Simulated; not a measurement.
## Single-point calculation of SnPt$_{3}$

The run: single-point calculation of SnPt$_{3}$ (4 atoms in the cell). Method and program: DFT, PBEsol, plane waves, PAW, spin-orbit coupling.

The structure derives from an entry of the Crystallography Open Database.

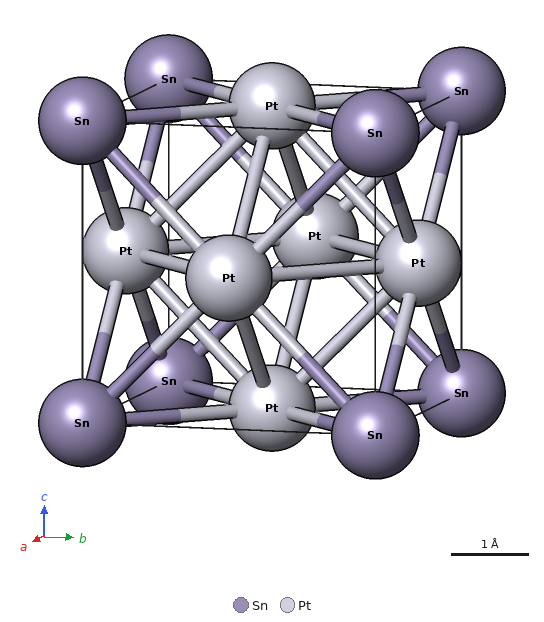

Figure 1. The structure (ball-and-stick view of the cell of the calculation, seen slightly off an axis). Near neighbours in the crystal (not all of them lie inside the picture): Sn has 12 Pt at 2.83 Å; Pt has 8 Pt at 2.83 Å and 4 Sn at 2.83 Å.

**The input**
```yaml
crystal:
  lattice:
    - [4.0, 0.0, 0.0]
    - [0.0, 4.0, 0.0]
    - [0.0, 0.0, 4.0]
  atoms:
    - { symbol: Sn, position: [0.0, 0.0, 0.0] }
    - { symbol: Pt, position: [0.0, 0.5, 0.5] }
    - { symbol: Pt, position: [0.5, 0.0, 0.5] }
    - { symbol: Pt, position: [0.5, 0.5, 0.0] }
  symmetry: { detect: false }
basis:
  ecutwfc: 420
  ecutrho_ratio: 4
kpoints:
  mp_grid: { grid: [6, 6, 6] }
hamiltonian:
  xc: pbesol
scf:
  occupations: { method: tetrahedron_uncorrected }
output:
  forces: true
  stress: true
magnetization:
  noncollinear: true
  spin_orbit: true
```

Hardware: 8 threads of Arm Neoverse V2, 24 GiB of memory available, shared host.

Run as:
```bash
dft run input.yaml --threads 8 --pin off --max-ram 15360MiB --backend cpu --events-out ev --progress --plain --runs-dir out
```

**Log**
```
Engine: dft, aarch64-unknown-linux-gnu
Pseudopotentials: kind: paw_fr
Pseudopotential: Sn, paw_fr, valence charge 14, recommended cutoff 420 eV (normal), Sn.paw#standard-fr
Pseudopotential: Pt, paw_fr, valence charge 18, recommended cutoff 420 eV (normal), Pt.paw#standard-fr
Functional definition: PBEsol
  exchange = pbesol_x
  correlation = pbesol_c
non-collinear run that drives no moment, with spin-orbit: no starting moment large enough to seed its density (crystal.atoms[].spin), no starting occupations that ask for one, no magnetisation constraint and no magnetic field, so the semilocal B_xc is pinned to zero
Crystal: 4 atoms, lattice volume = 64.000 Å³
Basis set: ecut = 420 eV, 1237 PW (Γ), exchange–correlation on 54×54×54 points (8 copies of the dense FFT grid, shifted against one another)
Bands: 82, of which v1, the nominal top of the filled ones, is band 68 counted from 1 (67 counted from 0)
Symmetry: 1 space group operations
k-points: 216
Projection manifold: j_resolved (fully-relativistic pseudo-atomic orbitals)
Non-local potential: Sn, projectors of the file, l = 0: 2, l = 1: 4, l = 2: 4, l = 3: 4
Non-local potential: Pt, projectors of the file, l = 0: 3, l = 1: 4, l = 2: 4, l = 3: 2
PAW form: soft (Blöchl's): semilocal exchange-correlation on the pseudo side does not see the compensation charge
PAW frozen core: Sn, regenerated for the run's functional, and the local potential with it (the file was generated under x = pbe(κ = 0.804, μ = 0.2195149727645171), c = pbe(β = 0.06672455060314922))
PAW frozen core: Pt, regenerated for the run's functional, and the local potential with it (the file was generated under x = pbe(κ = 0.804, μ = 0.2195149727645171), c = pbe(β = 0.06672455060314922))
PAW one-centre angular grid: Sn, 590 points (default); XC on 64 Gauss nodes
PAW one-centre angular grid: Pt, 590 points (default); XC on 64 Gauss nodes
Initial density: superposition of atomic densities (chi_scale 0.1, normalization cell, long waves kept (reshape's long-wave potential 0.00 eV rms))
Initial wavefunctions: pseudopotential atomic-orbital guess
Functional: x = pbesol(κ = 0.804, μ = 0.12345679012345678), c = pbesol(β = 0.046)
SCF iter   1: F=—  HF=-43208.359553 eV  |F-HF|=—  |Δ(HF+E_count)|=         —  Δρ=9.22e-2  dr2=6.29e0  dr2_m=5.46e-8 (ungated)  ethr=3.10e-3  |M|=7.53e-5 ∫|m|=8.95e-4 μB  |m|>n=0.0e0 m-floor=0.0e0 τ_xc=0.0e0  β_m=0.30  ⟨swp⟩=5.6  Hψ=72458  notcnv=0  defer=328
preconditioner: auto → Kerker (q_TF=auto, 2.756 Å⁻¹)  [metal: no gap  n_scr=26 (ndim 8)  ℏωp=30.8 eV  f_vac=0.000]
spin=Noncollinear: Kerker preconditioning applied to the charge; magnetization (m_x, m_y, m_z) channels mix plain (no charge-response kernel on spin).
SCF iter   2: F=—  HF=-43207.280953 eV  |F-HF|=—  |Δ(HF+E_count)|=    1.08e0  Δρ=5.82e-2  dr2=2.42e0  dr2_m=5.11e-9 (ungated)  ethr=3.10e-3  |M|=9.88e-7 ∫|m|=5.28e-5 μB  |m|>n=0.0e0 m-floor=0.0e0 τ_xc=0.0e0  β_m=0.54  ⟨swp⟩=2.8  Hψ=27501  notcnv=0  defer=1462
SCF iter   3: F=—  HF=-43206.630322 eV  |F-HF|=—  |Δ(HF+E_count)|=   6.51e-1  Δρ=1.06e-2  dr2=2.75e-2  dr2_m=1.28e-8 (ungated)  ethr=3.10e-3  |M|=2.82e-7 ∫|m|=1.89e-5 μB  |m|>n=0.0e0 m-floor=0.0e0 τ_xc=0.0e0  β_m=0.77  ⟨swp⟩=2.0  Hψ=24664  notcnv=0  defer=1462
SCF iter   4: F=—  HF=-43206.637519 eV  |F-HF|=—  |Δ(HF+E_count)|=   7.20e-3  Δρ=1.67e-3  dr2=1.62e-3  dr2_m=3.32e-8 (ungated)  ethr=4.04e-5  |M|=7.28e-8 ∫|m|=9.64e-7 μB  |m|>n=0.0e0 m-floor=0.0e0 τ_xc=0.0e0  β_m=0.76  ⟨swp⟩=2.0  Hψ=35426  notcnv=0  defer=1510
SCF iter   5: F=—  HF=-43206.637105 eV  |F-HF|=—  |Δ(HF+E_count)|=   4.14e-4  Δρ=4.24e-4  dr2=8.66e-5  dr2_m=2.52e-9 (ungated)  ethr=2.39e-6  |M|=2.66e-8 ∫|m|=4.44e-7 μB  |m|>n=0.0e0 m-floor=0.0e0 τ_xc=0.0e0  β_m=0.88  ⟨swp⟩=2.0  Hψ=27220  notcnv=0  defer=1510
SCF iter   6: F=—  HF=-43206.637119 eV  |F-HF|=—  |Δ(HF+E_count)|=   1.40e-5  Δρ=1.31e-4  dr2=1.21e-5  dr2_m=6.78e-13 (ungated)  ethr=1.27e-7  |M|=5.37e-8 ∫|m|=2.17e-7 μB  |m|>n=0.0e0 m-floor=0.0e0 τ_xc=0.0e0  β_m=0.93  ⟨swp⟩=3.0  Hψ=32078  notcnv=0  defer=1510
SCF iter   7: F=—  HF=-43206.637116 eV  |F-HF|=—  |Δ(HF+E_count)|=   2.99e-6  Δρ=3.95e-5  dr2=1.56e-6  dr2_m=1.60e-12 (ungated)  ethr=1.77e-8  |M|=3.85e-8 ∫|m|=1.99e-7 μB  |m|>n=0.0e0 m-floor=0.0e0 τ_xc=0.0e0  β_m=0.94  ⟨swp⟩=2.4  Hψ=27392  notcnv=0  defer=1510
SCF iter   8: F=—  HF=-43206.637116 eV  |F-HF|=—  |Δ(HF+E_count)|=   2.51e-7  Δρ=2.25e-5  dr2=4.93e-7  dr2_m=4.84e-14 (ungated)  ethr=2.29e-9  |M|=8.45e-8 ∫|m|=2.31e-7 μB  |m|>n=0.0e0 m-floor=0.0e0 τ_xc=0.0e0  β_m=0.86  ⟨swp⟩=2.0  Hψ=24270  notcnv=0  defer=1510
SCF iter   9: F=-43206.637116 eV  HF=-43206.637116 eV  |F-HF|=8.99e-9  |Δ(HF+E_count)|=   9.98e-8  Δρ=4.24e-6  dr2=1.44e-8  dr2_m=1.51e-14 (ungated)  ethr=1.47e-10  |M|=5.11e-11 ∫|m|=6.47e-9 μB  |m|>n=0.0e0 m-floor=0.0e0 τ_xc=0.0e0  ⟨swp⟩=6.9  Hψ=76370  notcnv=0
SCF 1 converged in 9 iterations: F = -43206.637116 eV  dr2 = 1.44e-8
  greatest PAW one-centre occupation: 1.000 electrons in one spin orbital (limit 2), on the Pt atom at site 3 (counted from 0), in its partial waves of l = 0
```

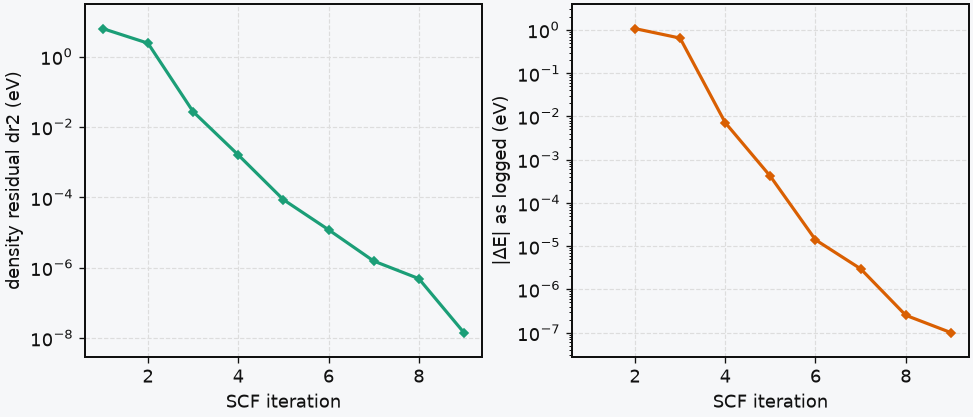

Figure 2. Convergence of the self-consistent field: density residual dr2 and size of the energy change against the SCF iteration. The residual falls at every step.

```
SCF converged after 9 iterations
Magnetization: |M| = 0.0000 μB,  M = (-0.0000, +0.0000, -0.0000) μB
Absolute magnetization: 0.0000 μB (∫|m|, with the PAW one-centre terms)
  site 0: m = (-0.0000, +0.0000, -0.0000) μB, |m| = 0.0000 μB  (R = 1.17 Å)
  site 1: m = (-0.0000, -0.0000, +0.0000) μB, |m| = 0.0000 μB  (R = 1.17 Å)
  site 2: m = (+0.0000, -0.0000, +0.0000) μB, |m| = 0.0000 μB  (R = 1.17 Å)
  site 3: m = (-0.0000, -0.0000, -0.0000) μB, |m| = 0.0000 μB  (R = 1.17 Å)
Free energy (F): -43206.637116 eV
Harris-Foulkes:  -43206.637116 eV  (|F-HF|=8.99e-9)
Internal energy: -43206.636992 eV  (E = F + TS)
E sigma→0 (E₀):  -43206.637116 eV
Entropy (-TS):   -0.000124 eV (-0.031 meV/atom)
Fermi energy:    21.629399 eV
--- Per-component energies (eV) ---
  E_band       = -446.507185
  E_kinetic    = 2108.130284
  E_local      = -5151.286541  (includes V_loc(G=0)·N_el)
  E_nonlocal   = 545.405706
  E_hartree    = 2140.127306
  E_xc         = -1162.334475
  E_vxc        = -1007.262886  (∫ρ·V_xc dr)
  E_paw        = -32099.196535  (= ΣΔE_a)
  E_vpaw       = -1221.748172  (= ΣTr[D̂ρ^β])
  E_aug_tail   = 0.000459  (compensation charges beyond the density's cutoff)
  E_ewald      = -9588.648090
  E_core_change = 1.164895  (= ΣΔE_core)
  E_smearing   = -0.000124  (= −TS)
  E_closure    = 0.000000  (closes the sum)
  Σ components = -43206.637116   (vs F -43206.637116, Δ=0.00e0)
--- Forces (eV/Å), atoms counted from 1 ---
  atom   1  Sn    -0.00000001    -0.00000000    -0.00000001
  atom   2  Pt    -0.00000001    -0.00000001    -0.00000001
  atom   3  Pt     0.00000001     0.00000001    -0.00000001
  atom   4  Pt     0.00000001     0.00000000     0.00000000
  max |Σ_I F_I| component: 3.08e-8 eV/Å
--- Stress (GPa, compression-positive) ---
        1.069423      -0.000000      -0.000000
       -0.000000       1.069410       0.000000
       -0.000000       0.000000       1.069383
  P = ⅓ Tr σ = 1.0694 GPa (10.694 kbar)
--- Band table (eV; the first three rows and the last of 216) ---
  k-point 0: bands = ["-76.7691", "-76.7691", "-76.7437", "-76.7437", "-76.7437", "-76.7437", "-42.1577", "-42.1577", "-42.1576", "-42.1576", "-42.0757", "-42.0757", "-27.2678", "-27.2678", "-27.2190", "-27.2190", "-27.2190", "-27.2190", "-27.1234", "-27.1234", "-26.9565", "-26.9565", "-26.9564", "-26.9564", "-0.8703", "-0.8703", "-0.8703", "-0.8703", "0.1548", "0.1548", "0.1548", "0.1548", "0.1652", "0.1652", "9.5122", "9.5122", "14.3134", "14.3134", "15.6325", "15.6325", "15.6325", "15.6325", "15.7362", "15.7362", "15.8321", "15.8321", "15.8321", "15.8321", "18.6826", "18.6826", "18.6826", "18.6826", "19.2345", "19.2345", "20.0948", "20.0948", "20.2192", "20.2192", "20.2192", "20.2192", "20.4061", "20.4061", "20.4062", "20.4062", "21.2565", "21.2565", "21.3035", "21.3035", "21.9636", "21.9636", "21.9636", "21.9636", "24.6182", "24.6182", "27.8626", "27.8626", "27.8626", "27.8626", "28.8178", "28.8178", "28.8178", "28.8179"]
  k-point 1: bands = ["-76.7676", "-76.7676", "-76.7452", "-76.7452", "-76.7437", "-76.7437", "-42.1577", "-42.1577", "-42.1529", "-42.1529", "-42.0806", "-42.0806", "-27.2549", "-27.2549", "-27.2134", "-27.2134", "-27.2099", "-27.2099", "-27.1263", "-27.1263", "-26.9773", "-26.9773", "-26.9636", "-26.9636", "-0.8675", "-0.8675", "-0.8639", "-0.8639", "0.1578", "0.1578", "0.1640", "0.1640", "0.1682", "0.1682", "9.8242", "9.8242", "14.4943", "14.4943", "15.4228", "15.4228", "15.7929", "15.7929", "15.8071", "15.8071", "15.8983", "15.8983", "16.0019", "16.0019", "18.0627", "18.0627", "18.3378", "18.3378", "18.8976", "18.8976", "19.0615", "19.0615", "20.0781", "20.0781", "20.1445", "20.1445", "20.2890", "20.2890", "20.6227", "20.6227", "20.9826", "20.9826", "21.6039", "21.6039", "22.3641", "22.3641", "22.3768", "22.3768", "24.8180", "24.8180", "27.7878", "27.7878", "27.7981", "27.7981", "28.7143", "28.7143", "29.5872", "29.5872"]
  k-point 2: bands = ["-76.7637", "-76.7637", "-76.7491", "-76.7491", "-76.7437", "-76.7437", "-42.1578", "-42.1578", "-42.1406", "-42.1406", "-42.0932", "-42.0932", "-27.2394", "-27.2394", "-27.1867", "-27.1867", "-27.1775", "-27.1775", "-27.1363", "-27.1363", "-27.0334", "-27.0334", "-26.9791", "-26.9791", "-0.8618", "-0.8618", "-0.8511", "-0.8511", "0.1638", "0.1638", "0.1743", "0.1743", "0.1826", "0.1826", "10.7028", "10.7028", "14.0891", "14.0891", "15.3015", "15.3015", "15.9355", "15.9355", "15.9977", "15.9977", "16.0865", "16.0865", "16.6132", "16.6132", "17.4849", "17.4849", "17.9414", "17.9414", "18.0289", "18.0289", "18.6285", "18.6285", "19.4357", "19.4357", "19.6452", "19.6452", "19.6792", "19.6792", "19.9634", "19.9634", "20.6545", "20.6545", "21.7041", "21.7041", "23.7752", "23.7752", "23.9589", "23.9589", "24.0764", "24.0764", "27.6045", "27.6045", "27.7846", "27.7846", "28.5979", "28.5979", "29.4561", "29.4561"]
  k-point 215: bands = ["-76.7648", "-76.7648", "-76.7458", "-76.7458", "-76.7458", "-76.7458", "-42.1511", "-42.1511", "-42.1510", "-42.1510", "-42.0896", "-42.0896", "-27.2415", "-27.2415", "-27.2122", "-27.2122", "-27.1886", "-27.1886", "-27.1201", "-27.1201", "-27.0176", "-27.0176", "-26.9709", "-26.9709", "-0.8626", "-0.8626", "-0.8555", "-0.8555", "0.1645", "0.1645", "0.1738", "0.1738", "0.1740", "0.1740", "10.4126", "10.4126", "14.7075", "14.7075", "15.5788", "15.5788", "15.6971", "15.6971", "15.8017", "15.8017", "16.1944", "16.1944", "16.2017", "16.2017", "17.1098", "17.1098", "18.1794", "18.1794", "18.2493", "18.2493", "19.0820", "19.0820", "19.4686", "19.4686", "19.8715", "19.8715", "20.0881", "20.0881", "20.2595", "20.2595", "20.5474", "20.5474", "21.6362", "21.6362", "22.3843", "22.3843", "22.7919", "22.7919", "26.1917", "26.1917", "27.0566", "27.0566", "27.3587", "27.3588", "28.7206", "28.7206", "29.4277", "29.4277"]
```

**Key numbers**

| quantity | value |
| --- | --- |
| outcome | converged |
| space group (tolerance 0.01 Å) | Pm-3m (221) |
| electrons treated | 68 |
| free energy | −43206.6371 eV |
| Fermi energy | 21.629 eV |
| net moment of the cell | 0.00 μB |
| integrated absolute moment | 0.00 μB |
| pressure | 1.07 GPa |
| largest force (length of the vector) | under 0.001 eV/Å |
| wall time | 46 s (CPU time 6 min) |
| peak memory | 2.2 GiB |

Settings chosen away from the usual ones: scf.occupations.width = null, scf.occupations.method = "tetrahedron_uncorrected", crystal.symmetry = {"detect": false}.
